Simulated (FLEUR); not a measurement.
# GdTe: which magnetic order is lowest, part 2 of 3

Aim: find out whether GdTe carries moments, and which collinear order costs least.

FLEUR MaX-R8.1; LDA (VWN) with U = 6.7 eV, J = 0.7 eV on Gd f; all-electron FLAPW, Dirac cores, scalar-relativistic bands.

So far, largest spin moment in the muffin-tin sphere (μB): step 2 (start 1: ferro +) 7.16.

**3. Start 2: antiferro q=(0,0,1/2) +-**

An opposed order shows whether neighbours prefer unlike signs.

This order needs a doubled cell of 4 atoms. The mesh is halved along the doubled vector, so that both cells sample the same points. The k list default-1 (kpts.xml, not shown) is a Γ-centred 6×6×3 mesh.

Input file inp.xml:

```
<?xml version="1.0" encoding="UTF-8" standalone="no"?>
<fleurInput fleurInputVersion="0.39">
   <comment>
      GdTe
   </comment>
   <calculationSetup>
      <cutoffs Kmax="3.6" Gmax="10.8" GmaxXC="10.8" numbands="0"/>
      <scfLoop itmax="130" minDistance="0.0001" maxIterBroyd="15" imix="Anderson" alpha="0.05" precondParam="0.0" spinf="2.0" sdNocoIR="T"/>
      <coreElectrons ctail="T" frcor="F" kcrel="0" coretail_lmax="0"/>
      <xcFunctional name="vwn" relativisticCorrections="F"/>
      <magnetism jspins="2"/>
      <soc l_soc="F" theta="0.0" phi="0.0" spav="F"/>
      <expertModes spex="0" secvar="F"/>
      <geometryOptimization l_f="F" forcealpha="1.0" forcemix="BFGS" epsdisp="0.00001" epsforce="0.00001"/>
      <ldaU l_linMix="F" mixParam="0.05" spinf="1.0"/>
   </calculationSetup>
   <cell>
      <bzIntegration valenceElectrons="68.0" mode="hist" fermiSmearingEnergy="0.00293995">
         <kPointListSelection listName="default-1"/>
         <xi:include xmlns:xi="http://www.w3.org/2001/XInclude" href="kpts.xml"> </xi:include>
      </bzIntegration>
      <xi:include xmlns:xi="http://www.w3.org/2001/XInclude" href="sym.xml"> </xi:include>
      <bulkLattice scale="1.0">
         <bravaisMatrix>
            <row-1>    0.0000000000000000     5.8825827481224611     5.8825827481224611</row-1>
            <row-2>    5.8825827481224611     0.0000000000000000     5.8825827481224611</row-2>
            <row-3>   11.7651654962449221    11.7651654962449221     0.0000000000000000</row-3>
         </bravaisMatrix>
      </bulkLattice>
   </cell>
   <atomSpecies>
      <species name="Gadolinium7.000" element="Gd" atomicNumber="64">
         <mtSphere radius="2.8" gridPoints="925" logIncrement="0.014"/>
         <atomicCutoffs lmax="10" lnonsphr="8"/>
         <electronConfig flipSpins="F">
            <coreConfig>(1s1/2) (2s1/2) (2p1/2) (2p3/2) (3s1/2) (3p1/2) (3p3/2) (4s1/2) (3d3/2) (3d5/2) (4p1/2) (4p3/2) (4d3/2) (4d5/2)</coreConfig>
            <valenceConfig>(5s1/2) (5p1/2) (5p3/2) (6s1/2) (4f5/2) (4f7/2) (5d3/2) (5d5/2)</valenceConfig>
            <stateOccupation state="(4f5/2)" spinUp="2.5" spinDown="0.5"/>
            <stateOccupation state="(4f7/2)" spinUp="4.0" spinDown="0.0"/>
            <stateOccupation state="(5d3/2)" spinUp="0.4" spinDown="0.0"/>
            <stateOccupation state="(5d5/2)" spinUp="0.6" spinDown="0.0"/>
         </electronConfig>
         <energyParameters s="6" p="6" d="5" f="4"/>
         <ldaU l="3" U="6.7" J="0.7" l_amf="F"/>
         <lo type="SCLO" l="0" n="5" eDeriv="0"/>
         <lo type="SCLO" l="1" n="5" eDeriv="0"/>
      </species>
      <species name="Gadolinium-7.000" element="Gd" atomicNumber="64">
         <mtSphere radius="2.8" gridPoints="925" logIncrement="0.014"/>
         <atomicCutoffs lmax="10" lnonsphr="8"/>
         <electronConfig flipSpins="F">
            <coreConfig>(1s1/2) (2s1/2) (2p1/2) (2p3/2) (3s1/2) (3p1/2) (3p3/2) (4s1/2) (3d3/2) (3d5/2) (4p1/2) (4p3/2) (4d3/2) (4d5/2)</coreConfig>
            <valenceConfig>(5s1/2) (5p1/2) (5p3/2) (6s1/2) (4f5/2) (4f7/2) (5d3/2) (5d5/2)</valenceConfig>
            <stateOccupation state="(4f5/2)" spinUp="0.5" spinDown="2.5"/>
            <stateOccupation state="(4f7/2)" spinUp="0.0" spinDown="4.0"/>
            <stateOccupation state="(5d3/2)" spinUp="0.0" spinDown="0.4"/>
            <stateOccupation state="(5d5/2)" spinUp="0.0" spinDown="0.6"/>
         </electronConfig>
         <energyParameters s="6" p="6" d="5" f="4"/>
         <ldaU l="3" U="6.7" J="0.7" l_amf="F"/>
         <lo type="SCLO" l="0" n="5" eDeriv="0"/>
         <lo type="SCLO" l="1" n="5" eDeriv="0"/>
      </species>
      <species name="Tellurium (Te)" element="Te" atomicNumber="52">
         <mtSphere radius="2.8" gridPoints="925" logIncrement="0.014"/>
         <atomicCutoffs lmax="10" lnonsphr="8"/>
         <electronConfig flipSpins="F">
            <coreConfig>(1s1/2) (2s1/2) (2p1/2) (2p3/2) (3s1/2) (3p1/2) (3p3/2) (4s1/2) (3d3/2) (3d5/2) (4p1/2) (4p3/2)</coreConfig>
            <valenceConfig>(5s1/2) (4d3/2) (4d5/2) (5p1/2) (5p3/2)</valenceConfig>
            <stateOccupation state="(5p1/2)" spinUp="0.666667" spinDown="0.666667"/>
            <stateOccupation state="(5p3/2)" spinUp="1.333333" spinDown="1.333333"/>
         </electronConfig>
         <energyParameters s="5" p="5" d="5" f="4"/>
         <lo type="SCLO" l="2" n="4" eDeriv="0"/>
      </species>
   </atomSpecies>
   <atomGroups>
      <atomGroup species="Gadolinium7.000">
         <relPos label="                   1">.0000000000 .0000000000 .0000000000</relPos>
         <force calculate="T" relaxXYZ="TTT"/>
      </atomGroup>
      <atomGroup species="Gadolinium-7.000">
         <relPos label="                   2">.0000000000 .0000000000 1.000/2.000</relPos>
         <force calculate="T" relaxXYZ="TTT"/>
      </atomGroup>
      <atomGroup species="Tellurium (Te)">
         <relPos label="                   3">1.000/2.000 1.000/2.000 1.000/4.000</relPos>
         <relPos label="                   4">1.000/2.000 1.000/2.000 -1.000/4.000</relPos>
         <force calculate="T" relaxXYZ="TTT"/>
      </atomGroup>
   </atomGroups>
   <output dos="F" band="F" slice="F">
      <bandDOS minEnergy="-.5*Htr" maxEnergy="0.5*Htr" sigma="0.015" storeEVData="T"/>
      <plotting iplot="0" polar="F">
         <plot TwoD="T" vec1="  1.0  0.0  0.0" vec2="  0.0  1.0  0.0" vec3="  0.0  0.0  1.0" zero="  0.0  0.0  0.0" file="plot"/>
      </plotting>
      <moessbauerParams electricFieldGradient="F" isomerShift="F" coreHyperfine="F" valenceHyperfine="F"/>
   </output>
</fleurInput>
```

Input file crystal.txt:

```
GdTe
&input film=F cartesian=F /
0.00000000000  3.11292873160  3.11292873160
3.11292873160  0.00000000000  3.11292873160
6.22585746320  6.22585746320  0.00000000000
1.8897261246
1.0 1.0 1.0

4
64 0.00000000000  0.00000000000  0.00000000000 : 7.000
64 0.00000000000  0.00000000000  0.50000000000 : -7.000
52 0.50000000000  0.50000000000  0.25000000000
52 0.50000000000  0.50000000000  0.75000000000

&kpt div1=6 div2=6 div3=3 gamma=T /
```

Started as:

```
> OMP_NUM_THREADS=1 inpgen -f crystal.txt > inpgen.log  # inp.xml is then edited as shown
> OMP_NUM_THREADS=1 mpirun -n 4 fleur_MPI > fleur.log
```

Output:

```text
[banner, memory and clock lines left out]
Welcome to FLEUR        (www.flapw.de)
      MaX-Release 8.1          (www.max-centre.eu)

 ========== k-point set info ==========
 Selected k-point list: default-1
 k-point list type: mesh
 0 x 0 x 0
 Number of k points: 36

 ------------Calculation Setup---------------------------
 Number of PE/node        :            4
 Number of OMP-threads    :            1
 k-points in parallel     :            4
 pe's per k-point         :            1
 No of k-point loops      :            9
 Eigenvalue solver        :       lapack
 Number of basis functions:          703
 Approximate size of matrices (H+S) per k-point:         0.007 GB
 Iteration:     1   Distance:      20.15815335 me/bohr^3
 Iteration:     2   Distance:      19.22961159 me/bohr^3
 Iteration:     3   Distance:       2.89109324 me/bohr^3
 Iteration:     4   Distance:       0.90569022 me/bohr^3
 Iteration:     5   Distance:       0.53542146 me/bohr^3
 Iteration:     6   Distance:       0.15675822 me/bohr^3
 Iteration:     7   Distance:       0.12578397 me/bohr^3
 Iteration:     8   Distance:       0.06845102 me/bohr^3
 Iteration:     9   Distance:       0.01449694 me/bohr^3
 Iteration:    10   Distance:       0.01313326 me/bohr^3
 Iteration:    11   Distance:       0.00413777 me/bohr^3
 Iteration:    12   Distance:       0.00352715 me/bohr^3
 Iteration:    13   Distance:       0.00047286 me/bohr^3
 Iteration:    14   Distance:       0.00018729 me/bohr^3
 Iteration:    15   Distance:       0.00013425 me/bohr^3
 Iteration:    16   Distance:       0.00011384 me/bohr^3
 Iteration:    17   Distance:       0.00006841 me/bohr^3

 ********************************************************************
 Run finished successfully
 Stop message:
   all done
 ********************************************************************

--- out.xml (last complete iteration) ---
<iteration numberForCurrentRun="   17" overallNumber="   17">
         [... left out ...]
         <bandgap value="0.0000000000" units="eV"/>
         <sumValenceSingleParticleEnergies value="-30.4353973977" units="Htr"/>
         <FermiEnergy value="0.3260961813" units="Htr"/>
         <valenceDensity>
            <mtCharges spin="1">
               <mtCharge atomType="1" total="11.6079683" s="1.0691090" p="2.9830436" d="0.5765745" f="6.9766858"/>
               <mtCharge atomType="2" total="4.3962550" s="1.0563290" p="2.9564843" d="0.3373949" f="0.0434959"/>
               <mtCharge atomType="3" total="7.3722984" s="0.8117219" p="1.5132678" d="5.0388093" f="0.0066411"/>
            </mtCharges>
            <mtCharges spin="2">
               <mtCharge atomType="1" total="4.3962542" s="1.0563290" p="2.9564842" d="0.3373943" f="0.0434958"/>
               <mtCharge atomType="2" total="11.6079699" s="1.0691091" p="2.9830437" d="0.5765759" f="6.9766858"/>
               <mtCharge atomType="3" total="7.3722984" s="0.8117219" p="1.5132678" d="5.0388094" f="0.0066411"/>
            </mtCharges>
            <spinDependentCharge spin="1" total="33.9999994" interstitial="3.2511792" mtSpheres="30.7488202"/>
            <spinDependentCharge spin="2" total="34.0000006" interstitial="3.2511796" mtSpheres="30.7488210"/>
            <totalCharge value="68.0000000000"/>
         </valenceDensity>
         [... left out ...]
         <magneticMomentsInMTSpheres units="muBohr">
            <globalMagMoment atomType="1" vec="0.00000   0.00000   7.21172"/>
            <localMagMoment atomType="1" vec="0.00000   0.00000   7.21172"/>
            <globalMagMoment atomType="2" vec="0.00000   0.00000  -7.21172"/>
            <localMagMoment atomType="2" vec="0.00000   0.00000  -7.21172"/>
            <globalMagMoment atomType="3" vec="0.00000   0.00000   0.00000"/>
            <localMagMoment atomType="3" vec="0.00000   0.00000   0.00000"/>
         </magneticMomentsInMTSpheres>
         [... left out ...]
         <totalEnergy value="   -36128.8786535960" units="Htr">
            <sumOfEigenvalues value="   -22123.0696205398">
               <coreElectrons value="-22092.6342231420"/>
               <valenceElectrons value="-30.4353973977"/>
            </sumOfEigenvalues>
            <densityCoulombPotentialIntegral value="-59966.7782572658"/>
            <densityEffectivePotentialIntegral value="-61063.6254279493"/>
            <chargeDenXCDenIntegral value="-826.7769431046"/>
            <FockExchangeEnergyValence value="0.0000000000"/>
            <FockExchangeEnergyCore value="0.0000000000"/>
         [... left out ...]
            <dftUCorrection value="-1.5332814988"/>
            <tkbTimesEntropy value="0.0015681165"/>
            <freeEnergy value="-36128.8802217125"/>
            <extrapolationTo0K value="-36128.8794376542"/>
         </totalEnergy>
         [... left out ...]
         <ldaUDensityMatrixConvergence>
            <distance spin="1" distance="0.000001"/>
            <distance spin="2" distance="0.000001"/>
         </ldaUDensityMatrixConvergence>
         <densityConvergence units="me/bohr^3">
            <chargeDensity spin="1" distance="0.0000396063"/>
            <chargeDensity spin="2" distance="0.0000435685"/>
            <overallChargeDensity distance="0.0000474756"/>
            <spinDensity distance="0.0000684092"/>
         </densityConvergence>
      </iteration>
```

The job ended after 56 s (4 MPI ranks of Intel Xeon 6975P-C (Granite Rapids), shared host; peak memory 0.55 GiB).

Spin moment in the muffin-tin sphere by atom:

```csv
atom,spin moment in the muffin-tin sphere (μB)
Gd1,7.21
Gd2,-7.21
Te3,0.00
Te4,0.00
```

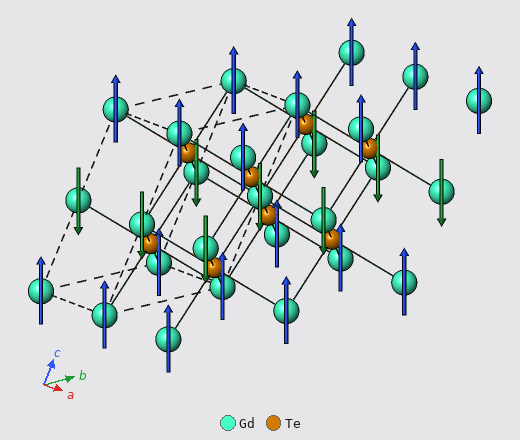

Spin moment in the muffin-tin sphere as arrows, the longest 7.21 μB. Up and down stand for the sign. Arrows give size and sign along the axis of quantisation, drawn up and down the page. The two directions have two colours. Bonds to atoms that aren't drawn are left out. 2×2×1 cells are drawn. Some periodic images of atoms are drawn too.

Numbers from this step:

| Item | Value |
| --- | --- |
| free energy | -983116.9143 eV |
| program's band gap on this mesh (in a metal only a level spacing) | 0 eV |
| magnetization | 0 μB |
| final state | antiferromagnetic |

It lies 22.6 meV a seeded atom under the first start, and its largest moment is 7.21 μB against 7.16 μB.

**4. Run 3 (antiferro q=(0,1/2,1/2) +-)**

Reversing part of the moments tests the sign of the couplings between them.

The cell is doubled to 4 atoms to hold this order. The mesh is halved along the doubled vector, so that both cells sample the same points. The k list default-1 (kpts.xml, not shown) is a Γ-centred 6×3×6 mesh.

Edit inp.xml of step 3 so:

```diff
@@ -25,4 +25,4 @@
             <row-1>    0.0000000000000000     5.8825827481224611     5.8825827481224611</row-1>
-            <row-2>    5.8825827481224611     0.0000000000000000     5.8825827481224611</row-2>
-            <row-3>   11.7651654962449221    11.7651654962449221     0.0000000000000000</row-3>
+            <row-2>   11.7651654962449221     0.0000000000000000    11.7651654962449221</row-2>
+            <row-3>   11.7651654962449221     5.8825827481224611     5.8825827481224611</row-3>
          </bravaisMatrix>
@@ -82,3 +82,3 @@
       <atomGroup species="Gadolinium-7.000">
-         <relPos label="                   2">.0000000000 .0000000000 1.000/2.000</relPos>
+         <relPos label="                   2">.0000000000 1.000/2.000 .0000000000</relPos>
          <force calculate="T" relaxXYZ="TTT"/>
@@ -86,4 +86,7 @@
       <atomGroup species="Tellurium (Te)">
-         <relPos label="                   3">1.000/2.000 1.000/2.000 1.000/4.000</relPos>
-         <relPos label="                   4">1.000/2.000 1.000/2.000 -1.000/4.000</relPos>
+         <relPos label="                   3">1.000/2.000 .0000000000 1.000/2.000</relPos>
+         <force calculate="T" relaxXYZ="TTT"/>
+      </atomGroup>
+      <atomGroup species="Tellurium (Te)">
+         <relPos label="                   4">1.000/2.000 1.000/2.000 1.000/2.000</relPos>
          <force calculate="T" relaxXYZ="TTT"/>
```

Input file crystal.txt:

```
GdTe
&input film=F cartesian=F /
0.00000000000  3.11292873160  3.11292873160
6.22585746320  0.00000000000  6.22585746320
6.22585746320  3.11292873160  3.11292873160
1.8897261246
1.0 1.0 1.0

4
64 0.00000000000  0.00000000000  0.00000000000 : 7.000
64 0.00000000000  0.50000000000  0.00000000000 : -7.000
52 0.50000000000  0.00000000000  0.50000000000
52 0.50000000000  0.50000000000  0.50000000000

&kpt div1=6 div2=3 div3=6 gamma=T /
```

Output:

```text
[banner, memory and clock lines left out]
Welcome to FLEUR        (www.flapw.de)
      MaX-Release 8.1          (www.max-centre.eu)

 ========== k-point set info ==========
 Selected k-point list: default-1
 k-point list type: mesh
 0 x 0 x 0
 Number of k points: 36

 [... set-up left out ...]
 Iteration:     1   Distance:      20.11152732 me/bohr^3
 Iteration:     2   Distance:      19.18779732 me/bohr^3
 Iteration:     3   Distance:       3.01651948 me/bohr^3
 Iteration:     4   Distance:       1.09486418 me/bohr^3
 Iteration:     5   Distance:       0.54775089 me/bohr^3
[...]
[... left out ...]
            <freeEnergy value="-36128.8785650667"/>
            <extrapolationTo0K value="-36128.8777488045"/>
         </totalEnergy>
         [... left out ...]
         <ldaUDensityMatrixConvergence>
            <distance spin="1" distance="0.000002"/>
            <distance spin="2" distance="0.000002"/>
         </ldaUDensityMatrixConvergence>
         <densityConvergence units="me/bohr^3">
            <chargeDensity spin="1" distance="0.0000631409"/>
            <chargeDensity spin="2" distance="0.0000631410"/>
            <overallChargeDensity distance="0.0000954593"/>
            <spinDensity distance="0.0000826719"/>
         </densityConvergence>
      </iteration>
```

Run time: 52 s. Hardware: 4 MPI ranks; peak memory 0.52 GiB; 3.5 min of CPU time.

Spin moment in the muffin-tin sphere by atom:

```csv
atom,spin moment in the muffin-tin sphere (μB)
Gd1,7.14
Gd2,-7.14
Te3,0.01
Te4,-0.01
```

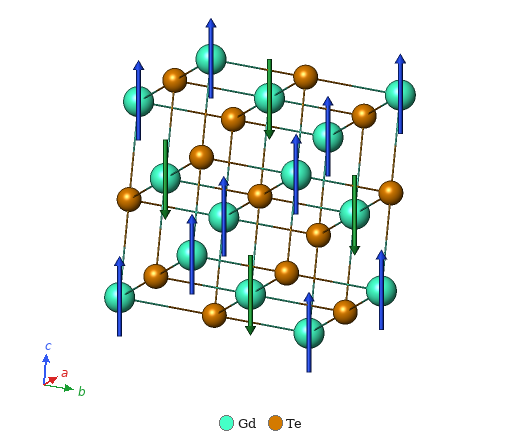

Spin moment in the muffin-tin sphere as arrows, the longest 7.14 μB. Up and down stand for the sign. Arrows give size and sign along the axis of quantisation, drawn up and down the page. The two directions have two colours. Some periodic images of atoms are drawn too.

This step gave:

- free energy: -983116.8693 eV
- magnetization: 0 μB
- final state: antiferromagnetic

It lies level with the first start, and its largest moment is 7.14 μB against 7.16 μB.

**5. Ranking**

Free energies are divided by the number of seeded atoms, so that cells of unlike size compare. Wavevectors q in the names are fractions of the primitive cell's reciprocal vectors.

Orders:

```csv
start,final state,typed order kept,energy over the lowest (meV a seeded atom),largest sphere moment (μB),net moment (μB a primitive cell),mesh matched,CPU time (s)
ferro +,ferromagnetic,yes,22.57,7.156,7.251,yes,31.84
"antiferro q=(0,0,1/2) +-",antiferromagnetic,yes,0,7.212,0,yes,224.6
"antiferro q=(0,1/2,1/2) +-",antiferromagnetic,yes,22.54,7.144,0,yes,207.5
```

(Continued in part 3 of 3.)

[Logs and program files are shortened in this print: banners, set-up blocks, solver, clock and traceback lines can be left out without a mark of their own.]

[Logs are printed without paths, hosts, clocks, repeated set-up lines and the standing remarks that a program may print on its own settings, such as how far it seeks lower states.]

[Hosts, paths, dates, database ids (printed as entryN), source tags and the programs' standing remarks are cut or masked in the printed files.]

[Where a cell is said to come from a database of computed structures, the database is the Materials Project.]
